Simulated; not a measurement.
# CH9NSi2Zn: a spread of methods and bases

How do the results and run time of CH9NSi2Zn respond when the settings are drawn wide?

Computed with an electronic-structure code, Gaussian basis. Level: the settings change from run to run.

## Step 1: The relaxed structure

The geometry comes from an earlier relaxation with PBE0-D4 in a triple-zeta def2 set; it is a stationary point, not always the lowest conformer.

SMILES `[CH3][Zn][N]([SiH3])[SiH3]`, 14 atoms, charge 0, spin multiplicity 1.

Atoms are counted from 1 here; the program's logs count them from 0.

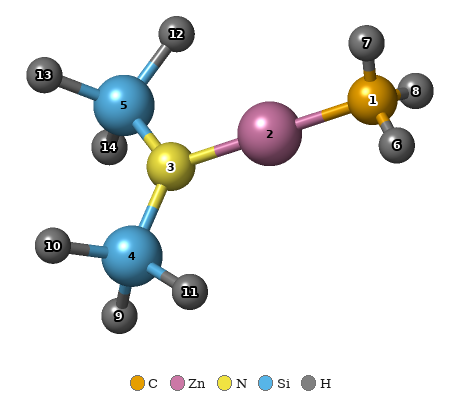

The structure; carbon amber, zinc pink, nitrogen yellow, silicon blue, hydrogen grey; atoms are numbered from 1 in the order of the file.

## Step 2: PBEsol/6-31G*

Options: atoms shaken by 0.15 Å, D3(BJ) dispersion.

in.yaml

```yaml
crystal:
  periodic: [false, false, false]
  atoms:
    - {symbol: C, position_ang: [-2.393207, 1.445261, 1.248596]}
    - {symbol: Zn, position_ang: [-0.846286, 0.344278, 0.313448]}
    - {symbol: N, position_ang: [0.613268, -0.240575, -0.453322]}
    - {symbol: Si, position_ang: [0.744221, -0.016373, -1.789246]}
    - {symbol: Si, position_ang: [1.721273, -1.108293, 0.790739]}
    - {symbol: H, position_ang: [-3.028242, 1.751486, 0.509280]}
    - {symbol: H, position_ang: [-2.137171, 1.679784, 1.829914]}
    - {symbol: H, position_ang: [-3.220857, 0.304624, 1.851110]}
    - {symbol: H, position_ang: [0.895084, -1.564595, -2.636551]}
    - {symbol: H, position_ang: [2.220090, 0.599830, -2.121673]}
    - {symbol: H, position_ang: [-0.232499, 0.685290, -2.202040]}
    - {symbol: H, position_ang: [1.309572, -1.301298, 2.296167]}
    - {symbol: H, position_ang: [2.744932, -0.641627, 1.020044]}
    - {symbol: H, position_ang: [1.717226, -2.506147, 0.395726]}
basis:
  gaussian: {orbitals: "6-31G*"}
hamiltonian: {xc: {name: PBEsol}, dispersion: d3bj}
output: {forces: true}
```

Command:

```
$ dft run in.yaml --threads 2 --pin off --events-out ev --progress --plain --max-ram 22528MiB --backend cpu
```

What it wrote, cut to the lines that bear on the results:

```text
Functional definition: PBEsol
  name "PBEsol"
  cite "Perdew et al., Phys. Rev. Lett. 100, 136406 (2008) doi:10.1103/PhysRevLett.100.136406"
  cite "Perdew, Burke & Ernzerhof, Phys. Rev. Lett. 77, 3865 (1996) doi:10.1103/PhysRevLett.77.3865"
  parent pbesol
[...]
1545 factors; their error is unknown
[...]
mean field -66725.67235791 eV, -2452.1232308680 hartree, gradient 3.1e-5 eV, S^2 0.000000; 0 other end points of the search recorded, 0 dependent functions left out
[...]
reference -66725.67241087 eV, -2452.1232328142 hartree; 40, 40 occupied and 82, 82 virtual orbitals, 1545 factors
Total energy: -66725.84012858 eV, -2452.1293963264 hartree
Atom 0 at    -2.393207     1.445261     1.248596 Å, force   -19.812854   -27.335536   -46.505717 eV/Å
Atom 1 at    -0.846286     0.344278     0.313448 Å, force    -2.992014     1.829254     2.059979 eV/Å
Atom 2 at     0.613268    -0.240575    -0.453322 Å, force    -0.431386    -5.340374    27.010333 eV/Å
Atom 3 at     0.744221    -0.016373    -1.789246 Å, force     9.927071    -1.589653   -23.648620 eV/Å
Atom 4 at     1.721273    -1.108293     0.790739 Å, force   -13.558834    -4.951044    -2.525852 eV/Å
Atom 5 at    -3.028242     1.751486     0.509280 Å, force    -1.794040     1.784954    -1.508079 eV/Å
Atom 6 at    -2.137171     1.679784     1.829914 Å, force    21.028685    21.421357    48.693906 eV/Å
Atom 7 at    -3.220857     0.304624     1.851110 Å, force     2.198660     2.903283    -1.724889 eV/Å
Atom 8 at     0.895084    -1.564595    -2.636551 Å, force    -0.404684     1.957404     0.604433 eV/Å
Atom 9 at     2.220090     0.599830    -2.121673 Å, force    -1.318812    -0.182106    -0.123509 eV/Å
Atom 10 at    -0.232499     0.685290    -2.202040 Å, force    -5.132025     3.839058    -2.875008 eV/Å
Atom 11 at     1.309572    -1.301298     2.296167 Å, force    -0.608807     0.504383    -0.878733 eV/Å
Atom 12 at     2.744932    -0.641627     1.020044 Å, force    12.617699     5.976870     1.917079 eV/Å
Atom 13 at     1.717226    -2.506147     0.395726 Å, force     0.281343    -0.817850    -0.495323 eV/Å
Dipole moment:    -0.244623     0.165082     0.501203 e Å
```

Run time: 3 s. Hardware: 2 threads of AMD EPYC 7R13, shared host.

Largest force 57.468 eV/Å, dipole 2.79 D.

## Step 3: r2SCAN/def2-TZVP

Set apart from the defaults: relativity set to scalar.

in.yaml

```yaml
crystal:
  periodic: [false, false, false]
  atoms:
    - {symbol: C, position_ang: [-2.500488, 1.216480, 1.226964]}
    - {symbol: Zn, position_ang: [-0.917870, 0.446520, 0.452229]}
    - {symbol: N, position_ang: [0.601488, -0.292464, -0.294171]}
    - {symbol: Si, position_ang: [0.854932, -0.081515, -1.980158]}
    - {symbol: Si, position_ang: [1.673013, -1.147891, 0.740913]}
    - {symbol: H, position_ang: [-3.111940, 1.686621, 0.454100]}
    - {symbol: H, position_ang: [-2.236943, 1.975572, 1.965963]}
    - {symbol: H, position_ang: [-3.099921, 0.448528, 1.719642]}
    - {symbol: H, position_ang: [0.918711, -1.377998, -2.714050]}
    - {symbol: H, position_ang: [2.114790, 0.657451, -2.280806]}
    - {symbol: H, position_ang: [-0.284539, 0.706709, -2.536563]}
    - {symbol: H, position_ang: [1.107803, -1.137071, 2.122846]}
    - {symbol: H, position_ang: [3.029757, -0.531489, 0.795668]}
    - {symbol: H, position_ang: [1.851217, -2.569454, 0.327413]}
basis:
  gaussian: {orbitals: def2-TZVP}
hamiltonian: {xc: {name: r2SCAN}, pseudopotentials: {relativity: scalar}}
```

The command is unchanged.

What it wrote:

```text
Functional definition: r2SCAN
  name "r2SCAN"
  cite "Furness, Kaplan, Ning, Perdew & Sun, J. Phys. Chem. Lett. 11, 8208 (2020) doi:10.1021/acs.jpclett.0c02405"
  cite "Furness, Kaplan, Ning, Perdew & Sun, J. Phys. Chem. Lett. 11, 9248 (2020) doi:10.1021/acs.jpclett.0c03077"
  parent r2scan
  parameter k0 = 0.174
  parameter k1 = 0.065
  parameter a1 = 4.9479
  exchange = r2scan_x(k0 = k0, k1 = k1, a1 = a1)
  correlation = r2scan_c
1695 factors; their error is unknown
mean field evaluation 1: about -67218.1698 eV, gradient 1.1e2 eV
mean field evaluation 2: about -67154.9981 eV, gradient 2.1e2 eV
mean field evaluation 4: about -67236.8519 eV, gradient 2.2e1 eV
mean field evaluation 8: about -67237.9955 eV, gradient 1.1e-1 eV
mean field evaluation 16: about -67237.9609 eV, gradient 5.8e-4 eV
mean field -67237.96090874 eV, -2470.9494878695 hartree, gradient 5.0e-5 eV, S^2 0.000000; 0 other end points of the search recorded, 0 dependent functions left out
reference -67237.96092625 eV, -2470.9494885130 hartree; 40, 40 occupied and 198, 198 virtual orbitals, 1695 factors
Total energy: -67237.96092625 eV, -2470.9494885130 hartree
Relativity: scalar
```

It took 8.5 s on 2 threads of AMD EPYC 7R13, shared host.

## Step 4: HSE06/aug-cc-pVDZ

Set apart from the defaults: D3(BJ) dispersion, high accuracy.

in.yaml, as its differences from that of step 3:

```diff
@@ -18,3 +18,4 @@
 basis:
-  gaussian: {orbitals: def2-TZVP}
-hamiltonian: {xc: {name: r2SCAN}, pseudopotentials: {relativity: scalar}}
+  gaussian: {orbitals: aug-cc-pVDZ}
+hamiltonian: {xc: {name: HSE06}, dispersion: d3bj}
+accuracy: high
```

Launched as before.

What it wrote, cut to the lines that bear on the results:

```text
Functional definition: HSE06
  name "HSE06"
  cite "Heyd, Scuseria & Ernzerhof, J. Chem. Phys. 118, 8207 (2003) doi:10.1063/1.1564060"
  cite "Krukau, Vydrov, Izmaylov & Scuseria, J. Chem. Phys. 125, 224106 (2006) doi:10.1063/1.2404663"
  cite "Heyd & Scuseria, J. Chem. Phys. 120, 7274 (2004) doi:10.1063/1.1668634"
  cite "Ernzerhof & Perdew, J. Chem. Phys. 109, 3313 (1998) doi:10.1063/1.476928"
  cite "Perdew, Burke & Ernzerhof, Phys. Rev. Lett. 77, 3865 (1996) doi:10.1103/PhysRevLett.77.3865"
  parent pbe
[...]
  # The whole range is PBE's own exchange, as in plane waves. The composition of these papers is wPBEh.
[...]
4931 factors; integrals over basis functions are off by at most 4.5e-9 eV
223 factors; integrals over basis functions are off by at most 1.9e-9 eV
[...]
mean field -66833.86881787 eV, -2456.0993774333 hartree, gradient 4.0e-8 eV, S^2 0.000000; 0 other end points of the search recorded, 0 dependent functions left out
reference -66833.86883135 eV, -2456.0993779287 hartree; 40, 40 occupied and 200, 200 virtual orbitals, 4931 factors
Total energy: -66834.12811550 eV, -2456.1089064454 hartree
```

Wall time 45 s (2 threads of AMD EPYC 7R13, shared host); peak memory 2.4 GiB.

## Step 5: B3LYP5/def2-TZVPP

in.yaml, as its differences from that of step 4:

```diff
@@ -18,4 +18,3 @@
 basis:
-  gaussian: {orbitals: aug-cc-pVDZ}
-hamiltonian: {xc: {name: HSE06}, dispersion: d3bj}
-accuracy: high
+  gaussian: {orbitals: def2-TZVPP}
+hamiltonian: {xc: {name: B3LYP5}}
```

Command:

```
$ dft run in.yaml --threads 2 --pin off --events-out ev --progress --plain --max-ram 22528MiB --backend cuda --devices 0, --max-vram 18GiB
```

What it wrote, cut to the lines that bear on the results:

```text
Functional definition: B3LYP5
  name "B3LYP5"
  cite "Stephens, Devlin, Chabalowski & Frisch, J. Phys. Chem. 98, 11623 (1994) doi:10.1021/j100096a001"
  cite "Becke, Phys. Rev. A 38, 3098 (1988) doi:10.1103/PhysRevA.38.3098"
  cite "Lee, Yang & Parr, Phys. Rev. B 37, 785 (1988) doi:10.1103/PhysRevB.37.785"
  cite "Vosko, Wilk & Nusair, Can. J. Phys. 58, 1200 (1980) doi:10.1139/p80-159"
[...]
2012 factors; their error is unknown
[...]
mean field -66846.35857046 eV, -2456.5583673753 hartree, gradient 5.2e-5 eV, S^2 0.000000; 0 other end points of the search recorded, 0 dependent functions left out
reference -66846.35890526 eV, -2456.5583796790 hartree; 40, 40 occupied and 296, 296 virtual orbitals, 2012 factors
Total energy: -66846.35890526 eV, -2456.5583796790 hartree
```

Wall time 2.5 s (1 × H100 (card shared with other runs) with 2 threads of AMD EPYC 7R13, shared host); peak host memory 0.87 GiB.

## Step 6: BHLYP/ANO-RCC-VTZP

This run has a grid of angular degree 11, a point charge of 2.00 e beside it, D3(BJ) dispersion.

in.yaml, as its differences from that of step 5:

```diff
@@ -18,3 +18,4 @@
 basis:
-  gaussian: {orbitals: def2-TZVPP}
-hamiltonian: {xc: {name: B3LYP5}}
+  gaussian: {orbitals: ANO-RCC-VTZP, final_grid: {core_spheres: 5, valence_spheres: 4, degree: 11}, point_charges: [{charge: 2.00, position_ang: [7.248, -0.942, -0.084]}]}
+hamiltonian: {xc: {name: BHLYP}, dispersion: d3bj}
+output: {forces: true}
```

The command is unchanged.

What it wrote, cut to the lines that bear on the results:

```text
Functional definition: BHLYP
  name "BHLYP"
  cite "Becke, J. Chem. Phys. 98, 1372 (1993) doi:10.1063/1.464304"
  cite "Becke, Phys. Rev. A 38, 3098 (1988) doi:10.1103/PhysRevA.38.3098"
  cite "Lee, Yang & Parr, Phys. Rev. B 37, 785 (1988) doi:10.1103/PhysRevB.37.785"
[...]
2524 factors; their error is unknown
[...]
mean field -67333.60493128 eV, -2474.4643408679 hartree, gradient 4.0e-5 eV, S^2 0.000000; 0 other end points of the search recorded, 0 dependent functions left out
[...]
reference -67333.60520242 eV, -2474.4643508319 hartree; 40, 40 occupied and 273, 273 virtual orbitals, 2524 factors
Total energy: -67334.13127096 eV, -2474.4836834945 hartree
Relativity: scalar
Atom 0 at    -2.500488     1.216480     1.226964 Å, force    -0.090701     0.058643     0.092155 eV/Å
Atom 1 at    -0.917870     0.446520     0.452229 Å, force    -0.495784     0.218376     0.112061 eV/Å
[...]
Atom 4 at     1.673013    -1.147891     0.740913 Å, force    -1.375757    -0.055367    -0.162387 eV/Å
Atom 5 at    -3.111940     1.686621     0.454100 Å, force     0.116672    -0.104169     0.207479 eV/Å
Atom 6 at    -2.236943     1.975572     1.965963 Å, force    -0.093176    -0.250836    -0.211484 eV/Å
Atom 7 at    -3.099921     0.448528     1.719642 Å, force     0.223324     0.230278    -0.120991 eV/Å
Atom 8 at     0.918711    -1.377998    -2.714050 Å, force     0.106311     0.229928     0.179450 eV/Å
Atom 9 at     2.114790     0.657451    -2.280806 Å, force    -0.012000    -0.109875     0.108945 eV/Å
Atom 10 at    -0.284539     0.706709    -2.536563 Å, force     0.355336    -0.165506     0.143222 eV/Å
Atom 11 at     1.107803    -1.137071     2.122846 Å, force     0.373831     0.017706    -0.287576 eV/Å
Atom 12 at     3.029757    -0.531489     0.795668 Å, force     0.422609    -0.005350    -0.047683 eV/Å
Atom 13 at     1.851217    -2.569454     0.327413 Å, force     0.228278     0.270297     0.060040 eV/Å
Dipole moment:    -0.983228     0.224470     0.152724 e Å
```

Run time: 10 s. Hardware: 1 × H100 (card shared with other runs) with 2 threads of AMD EPYC 7R13, shared host; peak host memory 1.4 GiB.

Largest force 1.386 eV/Å, dipole 4.90 D.

(Part 1 of 2 ends here.)
